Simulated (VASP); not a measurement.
# Core-hole spectrum of SiC, part 3 of 5

Aim: an X-ray absorption edge of SiC by the supercell core-hole method. The cell has space group P6_3mc, a computed entry that need not be the common form of this compound. The start is a computed cell from the Materials Project.

VASP 6.6.1, plane waves and PAW; the level of theory is named at each step.

So far. Step 2 (Relaxation): At PBE, with these data sets, the largest force is down to 0.0039 eV/Å.

**4. K edge, Wyckoff site Si a, full hole**

This step: supercell core-hole method, r2SCAN, full hole; plane waves and PAW (Si, Si, C) (VASP 6.6.1).

One core electron is taken from the first atom, which POSCAR lists as a species of its own, and NELECT stays that of the neutral valence shell, so the cell is charged against a background. NBANDS covers the range above the edge. The first density still holds the charge taken from the core, which is what the BRMIX lines of the log report.

The input, INCAR:

```
SYSTEM = SiC
PREC = Accurate
ENCUT = 400
EDIFF = 1E-06
NELM = 100
ISMEAR = 0
SIGMA = 0.05
LREAL = Auto
ALGO = Normal
METAGGA = R2SCAN
LASPH = .TRUE.
NBANDS = 568
LWAVE = .FALSE.
LCHARG = .FALSE.
ICORELEVEL = 2
CLNT = 1
CLN = 1
CLL = 0
CLZ = 1
CH_LSPEC = .TRUE.
CH_NEDOS = 1500
CH_SIGMA = 1
NELECT = 288
```

The input, POSCAR:

```
SiC
1.0
    9.2270824491      0.0000000000      0.0000000000
   -4.6135412244      7.9908878037      0.0000000000
    0.0000000000      0.0000000000     10.0706464800
Si Si C
1 35 36
Direct
    0.0000000000      0.0000000000      0.1878943800
    0.0000000000      0.3333333333      0.1878943800
    0.0000000000      0.6666666667      0.1878943800
    0.3333333333      0.0000000000      0.1878943800
    0.3333333333      0.3333333333      0.1878943800
    0.3333333333      0.6666666667      0.1878943800
    0.6666666667      0.0000000000      0.1878943800
    0.6666666667      0.3333333333      0.1878943800
    0.6666666667      0.6666666667      0.1878943800
    0.0000000000      0.0000000000      0.6878943800
    0.0000000000      0.3333333333      0.6878943800
    0.0000000000      0.6666666667      0.6878943800
    0.3333333333      0.0000000000      0.6878943800
    0.3333333333      0.3333333333      0.6878943800
    0.3333333333      0.6666666667      0.6878943800
    0.6666666667      0.0000000000      0.6878943800
    0.6666666667      0.3333333333      0.6878943800
    0.6666666667      0.6666666667      0.6878943800
    0.1111111111      0.2222222222      0.4378419800
    0.1111111111      0.5555555556      0.4378419800
    0.1111111111      0.8888888889      0.4378419800
    0.4444444444      0.2222222222      0.4378419800
    0.4444444444      0.5555555556      0.4378419800
    0.4444444444      0.8888888889      0.4378419800
    0.7777777778      0.2222222222      0.4378419800
    0.7777777778      0.5555555556      0.4378419800
    0.7777777778      0.8888888889      0.4378419800
    0.2222222222      0.1111111111      0.9378419800
    0.2222222222      0.4444444444      0.9378419800
    0.2222222222      0.7777777778      0.9378419800
    0.5555555556      0.1111111111      0.9378419800
    0.5555555556      0.4444444444      0.9378419800
    0.5555555556      0.7777777778      0.9378419800
    0.8888888889      0.1111111111      0.9378419800
    0.8888888889      0.4444444444      0.9378419800
    0.8888888889      0.7777777778      0.9378419800
    0.0000000000      0.0000000000      0.0004600500
    0.0000000000      0.3333333333      0.0004600500
    0.0000000000      0.6666666667      0.0004600500
    0.3333333333      0.0000000000      0.0004600500
    0.3333333333      0.3333333333      0.0004600500
    0.3333333333      0.6666666667      0.0004600500
    0.6666666667      0.0000000000      0.0004600500
    0.6666666667      0.3333333333      0.0004600500
    0.6666666667      0.6666666667      0.0004600500
    0.0000000000      0.0000000000      0.5004600500
    0.0000000000      0.3333333333      0.5004600500
    0.0000000000      0.6666666667      0.5004600500
    0.3333333333      0.0000000000      0.5004600500
    0.3333333333      0.3333333333      0.5004600500
    0.3333333333      0.6666666667      0.5004600500
    0.6666666667      0.0000000000      0.5004600500
    0.6666666667      0.3333333333      0.5004600500
    0.6666666667      0.6666666667      0.5004600500
    0.1111111111      0.2222222222      0.2498025900
    0.1111111111      0.5555555556      0.2498025900
    0.1111111111      0.8888888889      0.2498025900
    0.4444444444      0.2222222222      0.2498025900
    0.4444444444      0.5555555556      0.2498025900
    0.4444444444      0.8888888889      0.2498025900
    0.7777777778      0.2222222222      0.2498025900
    0.7777777778      0.5555555556      0.2498025900
    0.7777777778      0.8888888889      0.2498025900
    0.2222222222      0.1111111111      0.7498025900
    0.2222222222      0.4444444444      0.7498025900
    0.2222222222      0.7777777778      0.7498025900
    0.5555555556      0.1111111111      0.7498025900
    0.5555555556      0.4444444444      0.7498025900
    0.5555555556      0.7777777778      0.7498025900
    0.8888888889      0.1111111111      0.7498025900
    0.8888888889      0.4444444444      0.7498025900
    0.8888888889      0.7777777778      0.7498025900
```

The input, KPOINTS:

```
Automatic mesh
0
Gamma
2 2 2
0 0 0
```

Potentials, in the order of the species: Si, Si and C (PBE family, release 64).

Launch:

```console
mpirun -np 8 vasp_std
```

The log of the run:

```text
[banner, memory and clock lines left out]
running    8 mpi-ranks, on    1 nodes
 distrk:  each k-point on    8 cores,    1 groups
 distr:  one band on    1 cores,    8 groups

 POSCAR found type information on POSCAR SiSiC
 POSCAR found :  3 types and      72 ions
 [... a notice as in an earlier step ...]

 [... a notice as in an earlier step ...]

 LDA part: xc-table for (None), standard interpolation
 POSCAR, INCAR and KPOINTS ok, starting setup
 FFT: planning ... GRIDC
 FFT: planning ... GRID_SOFT
 FFT: planning ... GRID
 WAVECAR not read
 entering main loop
       N       E                     dE             d eps       ncg     rms          rms(c)
DAV:   1     0.442516409727E+03    0.44252E+03   -0.90301E+04  4544   0.384E+02
DAV:   2    -0.680883118907E+03   -0.11234E+04   -0.10598E+04  5496   0.117E+02
DAV:   3    -0.726519959953E+03   -0.45637E+02   -0.44846E+02  5496   0.203E+01
DAV:   4    -0.726766122720E+03   -0.24616E+00   -0.24606E+00  5512   0.158E+00
DAV:   5    -0.726767108545E+03   -0.98583E-03   -0.98579E-03  5352   0.102E-01BRMIX: very serious problems
 the old and the new charge density differ
 old charge density:   289.00000 new  288.00000
    0.729E+01
DAV:   6    -0.618452480588E+03    0.10831E+03   -0.23784E+01  5032   0.714E+00    0.394E+01
DAV:   7    -0.619609287738E+03   -0.11568E+01   -0.18665E+01  5496   0.398E+00    0.130E+01
DAV:   8    -0.619737211287E+03   -0.12792E+00   -0.61133E-01  5160   0.876E-01    0.798E+00
DAV:   9    -0.619772191243E+03   -0.34980E-01   -0.62754E-02  5312   0.334E-01    0.238E+00
DAV:  10    -0.619779140787E+03   -0.69495E-02   -0.28072E-02  5040   0.193E-01    0.132E+00
DAV:  11    -0.619779234872E+03   -0.94085E-04   -0.27603E-03  5512   0.518E-02    0.184E-01
DAV:  12    -0.619779391643E+03   -0.15677E-03   -0.31361E-04  5112   0.144E-02    0.200E-01
DAV:  13    -0.619779433283E+03   -0.41641E-04   -0.71359E-05  4944   0.904E-03    0.245E-02
DAV:  14    -0.619779434854E+03   -0.15703E-05   -0.25949E-06  5552   0.169E-03    0.754E-03
DAV:  15    -0.619779436880E+03   -0.20267E-05   -0.47180E-07  2928   0.687E-04    0.423E-03
DAV:  16    -0.619779437388E+03   -0.50743E-06   -0.40518E-08  2672   0.217E-04
   1 F= -.61977944E+03 E0= -.61977944E+03  d E =-.152618E-12
 Starting Core_Hole_Spec
 Ending Core_Hole_Spec
```

The job ended after 7.3 min (8 MPI ranks of AMD EPYC 9R45, shared host; peak memory 2.5 GiB; 55 min of CPU time).

From OUTCAR (step 4):

```text
NELECT = 288

 ion  position               nearest neighbor table
   1  0.000  0.000  0.188-  57 1.88  55 1.88  63 1.88  37 1.89   2 3.08   3 3.08   4 3.08   7 3.08
                             5 3.08   9 3.08  21 3.08  19 3.08  27 3.08  34 3.08  36 3.08  28 3.08
   2  0.000  0.333  0.188-  55 1.88  61 1.88  56 1.88  38 1.89   1 3.08   5 3.08   8 3.08   7 3.08
                             6 3.08   3 3.08  19 3.08  25 3.08  20 3.08  35 3.08  34 3.08  29 3.08
   3  0.000  0.667  0.188-  56 1.88  57 1.88  62 1.88  39 1.89   1 3.08   6 3.08   9 3.08   4 3.08
                             8 3.08   2 3.08  20 3.08  21 3.08  26 3.08  36 3.08  30 3.08  35 3.08
   4  0.333  0.000  0.188-  60 1.88  58 1.88  57 1.88  40 1.89   5 3.08   6 3.08   1 3.08   3 3.08
                             8 3.08   7 3.08  24 3.08  22 3.08  21 3.08  28 3.08  30 3.08  31 3.08
   5  0.333  0.333  0.188-  58 1.88  55 1.88  59 1.88  41 1.89   4 3.08   2 3.08   1 3.08   6 3.08
                             8 3.08   9 3.08  22 3.08  19 3.08  23 3.08  29 3.08  28 3.08  32 3.08
   6  0.333  0.667  0.188-  59 1.88  60 1.88  56 1.88  42 1.89   4 3.08   3 3.08   2 3.08   7 3.08
                             5 3.08   9 3.08  23 3.08  24 3.08  20 3.08  30 3.08  29 3.08  33 3.08
   7  0.667  0.000  0.188-  63 1.88  61 1.88  60 1.88  43 1.89   8 3.08   9 3.08   1 3.08   2 3.08
                             6 3.08   4 3.08  27 3.08  25 3.08  24 3.08  31 3.08  33 3.08  34 3.08
   8  0.667  0.333  0.188-  61 1.88  62 1.88  58 1.88  44 1.89   7 3.08   2 3.08   4 3.08   3 3.08
                             9 3.08   5 3.08  25 3.08  26 3.08  22 3.08  32 3.08  31 3.08  35 3.08
   9  0.667  0.667  0.188-  62 1.88  63 1.88  59 1.88  45 1.89   7 3.08   3 3.08   1 3.08   8 3.08
                             6 3.08   5 3.08  26 3.08  27 3.08  23 3.08  33 3.08  36 3.08  32 3.08
  10  0.000  0.000  0.688-  70 1.88  72 1.88  64 1.88  46 1.89  11 3.08  12 3.08  13 3.08  16 3.08
                            14 3.08  18 3.08  34 3.08  36 3.08  28 3.08  21 3.08  19 3.08  27 3.08
  11  0.000  0.333  0.688-  71 1.88  70 1.88  65 1.88  47 1.89  10 3.08  14 3.08  17 3.08  16 3.08
                            15 3.08  12 3.08  35 3.08  34 3.08  29 3.08  19 3.08  25 3.08  20 3.08
  12  0.000  0.667  0.688-  72 1.88  66 1.88  71 1.88  48 1.89  10 3.08  15 3.08  18 3.08  13 3.08
                            17 3.08  11 3.08  36 3.08  30 3.08  35 3.08  20 3.08  21 3.08  26 3.08
  13  0.333  0.000  0.688-  64 1.88  66 1.88  67 1.88  49 1.89  14 3.08  15 3.08  10 3.08  12 3.08
                            17 3.08  16 3.08  28 3.08  30 3.08  31 3.08  24 3.08  22 3.08  21 3.08
  14  0.333  0.333  0.688-  65 1.88  64 1.88  68 1.88  50 1.89  13 3.08  11 3.08  10 3.08  15 3.08
                            17 3.08  18 3.08  29 3.08  28 3.08  32 3.08  22 3.08  19 3.08  23 3.08
  15  0.333  0.667  0.688-  66 1.88  65 1.88  69 1.88  51 1.89  13 3.08  12 3.08  11 3.08  16 3.08
                            14 3.08  18 3.08  30 3.08  29 3.08  33 3.08  23 3.08  24 3.08  20 3.08
  16  0.667  0.000  0.688-  67 1.88  69 1.88  70 1.88  52 1.89  17 3.08  18 3.08  10 3.08  11 3.08
                            15 3.08  13 3.08  31 3.08  33 3.08  34 3.08  27 3.08  25 3.08  24 3.08
  17  0.667  0.333  0.688-  68 1.88  67 1.88  71 1.88  53 1.89  16 3.08  11 3.08  13 3.08  12 3.08
                            18 3.08  14 3.08  32 3.08  31 3.08  35 3.08  25 3.08  26 3.08  22 3.08
  18  0.667  0.667  0.688-  69 1.88  72 1.88  68 1.88  54 1.89  16 3.08  12 3.08  10 3.08  17 3.08
                            15 3.08  14 3.08  33 3.08  36 3.08  32 3.08  26 3.08  27 3.08  23 3.08
  19  0.111  0.222  0.438-  47 1.88  46 1.88  50 1.88  55 1.89  21 3.08  22 3.08  25 3.08  27 3.08
                            23 3.08  20 3.08   2 3.08   1 3.08   5 3.08  11 3.08  10 3.08  14 3.08
  20  0.111  0.556  0.438-  48 1.88  51 1.88  47 1.88  56 1.89  21 3.08  23 3.08  26 3.08  24 3.08
[...]
71  0.889  0.444  0.750-  11 1.88  17 1.88  12 1.88  35 1.89
  72  0.889  0.778  0.750-  12 1.88  10 1.88  18 1.88  36 1.89

The static configuration has the point symmetry C_3v.

 Found      4 irreducible k-points:

   k-points           NKPTS =      4   k-points in BZ     NKDIM =      4   number of bands    NBANDS=    568

 the core state eigenenergies are
   1-  1s  -1959.1688  2s   -169.6016  2p   -129.0044
   2-  1s  -1798.3847  2s   -133.3117  2p    -88.9400
   3-  1s  -1798.3847  2s   -133.3117  2p    -88.9400
   4-  1s  -1798.3847  2s   -133.3117  2p    -88.9400
   5-  1s  -1798.3847  2s   -133.3117  2p    -88.9400
   6-  1s  -1798.2191  2s   -133.1417  2p    -88.7702
   7-  1s  -1798.3847  2s   -133.3117  2p    -88.9400
   8-  1s  -1798.2156  2s   -133.1289  2p    -88.7580
   9-  1s  -1798.3847  2s   -133.3117  2p    -88.9400
  10-  1s  -1798.1848  2s   -133.1035  2p    -88.7322
  11-  1s  -1798.0968  2s   -133.0162  2p    -88.6449
  12-  1s  -1798.0968  2s   -133.0162  2p    -88.6449
  13-  1s  -1798.0968  2s   -133.0162  2p    -88.6449
  14-  1s  -1798.0968  2s   -133.0162  2p    -88.6449
  15-  1s  -1798.0384  2s   -132.9580  2p    -88.5868
  16-  1s  -1798.0968  2s   -133.0162  2p    -88.6449
  17-  1s  -1798.0488  2s   -132.9698  2p    -88.5984
  18-  1s  -1798.0968  2s   -133.0162  2p    -88.6449
  19-  1s  -1798.3427  2s   -133.2796  2p    -88.9075
  20-  1s  -1798.1755  2s   -133.1027  2p    -88.7310
  21-  1s  -1798.3427  2s   -133.2796  2p    -88.9075
  22-  1s  -1798.1470  2s   -133.0757  2p    -88.7039
  23-  1s  -1798.1755  2s   -133.1027  2p    -88.7310
  24-  1s  -1798.1755  2s   -133.1027  2p    -88.7310
  25-  1s  -1798.1470  2s   -133.0757  2p    -88.7039
  26-  1s  -1798.1470  2s   -133.0757  2p    -88.7039
  27-  1s  -1798.3427  2s   -133.2796  2p    -88.9075
  28-  1s  -1798.3444  2s   -133.2790  2p    -88.9070
  29-  1s  -1798.1371  2s   -133.0649  2p    -88.6932
  30-  1s  -1798.1371  2s   -133.0649  2p    -88.6932
  31-  1s  -1798.1776  2s   -133.0992  2p    -88.7279
  32-  1s  -1798.1776  2s   -133.0992  2p    -88.7279
  33-  1s  -1798.1371  2s   -133.0649  2p    -88.6932
  34-  1s  -1798.3444  2s   -133.2790  2p    -88.9070
  35-  1s  -1798.1776  2s   -133.0992  2p    -88.7279
  36-  1s  -1798.3444  2s   -133.2790  2p    -88.9070
  37-  1s   -265.9485
  38-  1s   -264.8369
  39-  1s   -264.8369
[...]
71-  1s   -264.6452
  72-  1s   -264.7496

 E-fermi :   8.3653

 k-point     1 :       0.0000    0.0000    0.0000
  band No.  band energies     occupation
    ...
    140       7.4916      2.00000
    141       7.4916      2.00000
    142       8.0388      2.00000
    143       8.1175      2.00000
    144       8.1176      2.00000
    145      10.8995      0.00000
    146      11.2577      0.00000
    147      11.2577      0.00000
    148      11.4615      0.00000
    149      11.5828      0.00000
    ...

 k-point     2 :       0.5000    0.0000    0.0000
  band No.  band energies     occupation
    ...
    140       7.1372      2.00000
    141       7.6428      2.00000
    142       7.7427      2.00000
    143       7.8030      2.00000
    144       7.8841      2.00000
    145      10.6308      0.00000
    146      10.7658      0.00000
    147      11.5650      0.00000
    148      11.6548      0.00000
    149      11.8689      0.00000
    ...

  Total      -19.0746835    -19.0746835    -19.4228453     -0.0000000      0.0000000     -0.0000000
  in kB      -41.1577038    -41.1577038    -41.9089374     -0.0000000      0.0000000     -0.0000000
  external PRESSURE =     -41.4081150 kB  Pullay stress =       0.0000000 kB

 POSITION                                       TOTAL-FORCE (eV/Angst)
 -----------------------------------------------------------------------------------
      0.00000      0.00000      1.89222        -0.000000      0.000000     -0.186833
     -1.53785      2.66363      1.89222        -0.774260      0.226088     -0.415135
     -3.07569      5.32726      1.89222        -0.191332     -0.783572     -0.415135
      3.07569      0.00000      1.89222         0.582928      0.557485     -0.415135
      1.53785      2.66363      1.89222         0.774260      0.226088     -0.415135
     -0.00000      5.32726      1.89222        -0.000000      0.000000     -0.188965
      6.15139      0.00000      1.89222        -0.582928      0.557485     -0.415135
      4.61354      2.66363      1.89222        -0.000000      0.000000     -0.181499
      3.07569      5.32726      1.89222         0.191332     -0.783572     -0.415135
      0.00000      0.00000      6.92754        -0.000000      0.000000     -0.002106
     -1.53785      2.66363      6.92754         0.066998      0.123538      0.089935
     -3.07569      5.32726      6.92754         0.140486     -0.003747      0.089935
      3.07569      0.00000      6.92754         0.073488     -0.119791      0.089935
      1.53785      2.66363      6.92754        -0.066998      0.123538      0.089935
     -0.00000      5.32726      6.92754        -0.000000     -0.000000      0.052651
      6.15139      0.00000      6.92754        -0.073488     -0.119791      0.089935
      4.61354      2.66363      6.92754        -0.000000     -0.000000      0.040351
      3.07569      5.32726      6.92754        -0.140486     -0.003747      0.089935
      0.00000      1.77575      4.40935        -0.000000     -0.017602      0.875072
     -1.53785      4.43938      4.40935         0.047975      0.027698      0.228927
     -3.07569      7.10301      4.40935        -0.015243      0.008801      0.875072
      3.07569      1.77575      4.40935         0.079785      0.046064      0.121981
      1.53785      4.43938      4.40935        -0.047975      0.027698      0.228927
     -0.00000      7.10301      4.40935        -0.000000     -0.055397      0.228927
      6.15139      1.77575      4.40935        -0.079785      0.046064      0.121981
      4.61354      4.43938      4.40935        -0.000000     -0.092128      0.121981
      3.07569      7.10301      4.40935         0.015243      0.008801      0.875072
      1.53785      0.88788      9.44468         0.691387      0.399172     -0.197518
      0.00000      3.55151      9.44468         0.000000      0.109504     -0.142944
     -1.53785      6.21513      9.44468         0.094833     -0.054752     -0.142944
      4.61354      0.88788      9.44468         0.000000      0.119856     -0.079373
      3.07569      3.55151      9.44468         0.103799     -0.059928     -0.079373
      1.53785      6.21513      9.44468        -0.094833     -0.054752     -0.142944
      7.68924      0.88788      9.44468        -0.691387      0.399172     -0.197518
      6.15139      3.55151      9.44468        -0.103799     -0.059928     -0.079373
      4.61354      6.21513      9.44468        -0.000000     -0.798345     -0.197518
      0.00000      0.00000      0.00463        -0.000000      0.000000      1.970902
     -1.53785      2.66363      0.00463         0.164137     -0.137182      0.171339
[...]
-----------------------------------------------------------------------------------
    total drift:                               -0.000003     -0.000005     -0.003799

  FREE ENERGIE OF THE ION-ELECTRON SYSTEM (eV)
  ---------------------------------------------------
  free  energy   TOTEN  =      -619.7794373878 eV

  energy  without entropy=     -619.7794373878  energy(sigma->0) =     -619.77943739

[... 6 parts as in an earlier step ...]

[... 2 further parts left out ...]
```

Numbers from this step:

| Quantity | Value |
| --- | --- |
| free energy (TOTEN) | -619.7794 eV |
| Fermi energy | 8.365 eV |

The imaginary dielectric function times 10^5 has structure finer than the step of the table below, so its rows give means over 5 eV, whole bins alone (the curve runs from 1792 to 1837 eV). Peaks (eV: height): xx 1801.6: 0.662, 1815.9: 0.519; zz 1800.0: 0.721, 1816.4: 0.364.

Smoothed further by a Gaussian, to a width of roughly 2 to 2.4 eV in all; heights scale with one over the cell volume; the energy axis is the program's own, and the fall at its high end is where NBANDS ends. Imaginary dielectric function times 10^5 against photon energy; means over each step:

| photon energy (eV) | xx | zz |
| --- | --- | --- |
| 1795 | 0.0353 | 0.0384 |
| 1800 | 0.527 | 0.531 |
| 1805 | 0.303 | 0.273 |
| 1810 | 0.147 | 0.224 |
| 1815 | 0.341 | 0.264 |
| 1820 | 0.152 | 0.172 |
| 1825 | 0.0988 | 0.111 |
| 1830 | 0.00141 | 0.00125 |

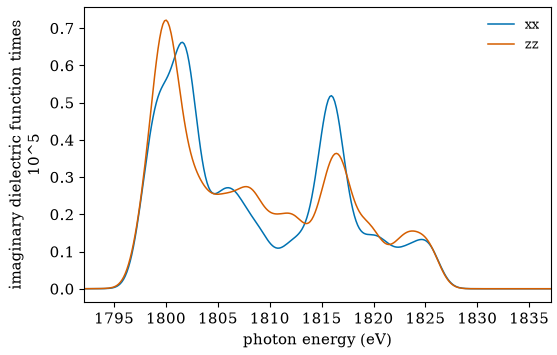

Imaginary dielectric function times 10^5, plotted against photon energy.

The smoothed xx curve reaches a tenth of its top at about 1796 eV.

(Continued in part 4 of 5.)

[Lines on the potential files, build, host, timing and source positions are cut from VASP's logs without a mark.]

[Logs are printed without paths, hosts, clocks, repeated set-up lines and the standing remarks that a program may print on its own settings, such as how far it seeks lower states.]

[Hosts, paths, dates, database ids (printed as entryN), source tags and the programs' standing remarks are cut or masked in the printed files.]
